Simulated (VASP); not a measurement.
# Neighbours in ZrC, shell by shell

ZrC, cubic, space group Fm3̄m (No. 225), a = 4.710 Å. The picture shows the structure after relaxing cell and atoms with PBE in VASP.

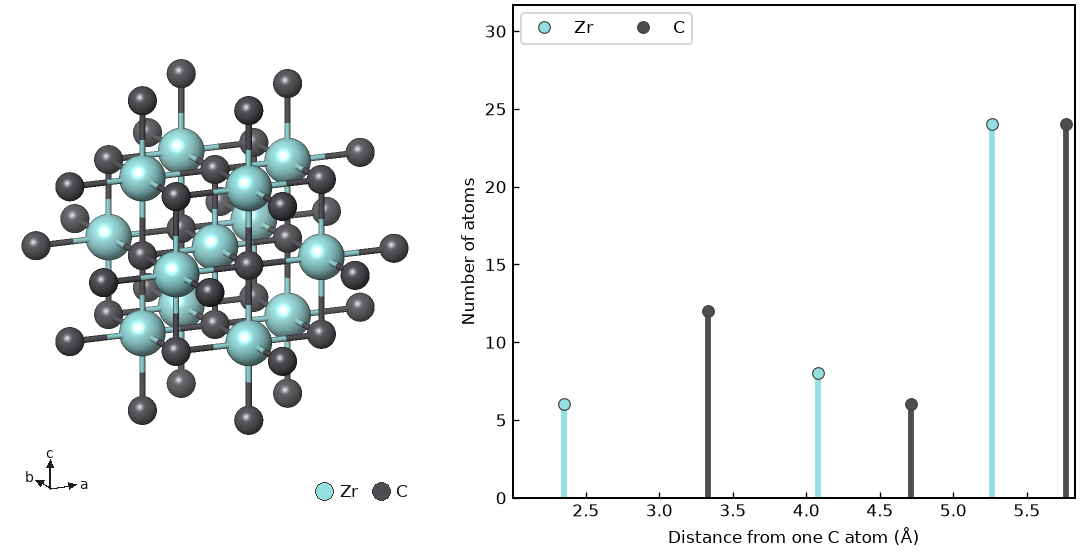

Counting outward from one C, the atoms come in shells: 6 Zr at 2.36 Å, 12 C at 3.33 Å, 8 Zr at 4.08 Å and 6 C at 4.71 Å. These are the distances at which a pair distribution function of the crystal peaks. The nearest other C atoms lie 3.33 Å away, 1.41 times as far as the first shell.

| distance (Å) | element | atoms |
| --- | --- | --- |
| 2.355 | Zr | 6 |
| 3.331 | C | 12 |
| 4.079 | Zr | 8 |
| 4.710 | C | 6 |
| 5.266 | Zr | 24 |
| 5.769 | C | 24 |

Run time: 14 s on 4 MPI ranks of AMD EPYC 9R14 (Zen 4), shared host (VASP, cell relaxation, PBE, ZrC, 2 atoms, k-mesh 8×8×8, cutoff 520 eV).
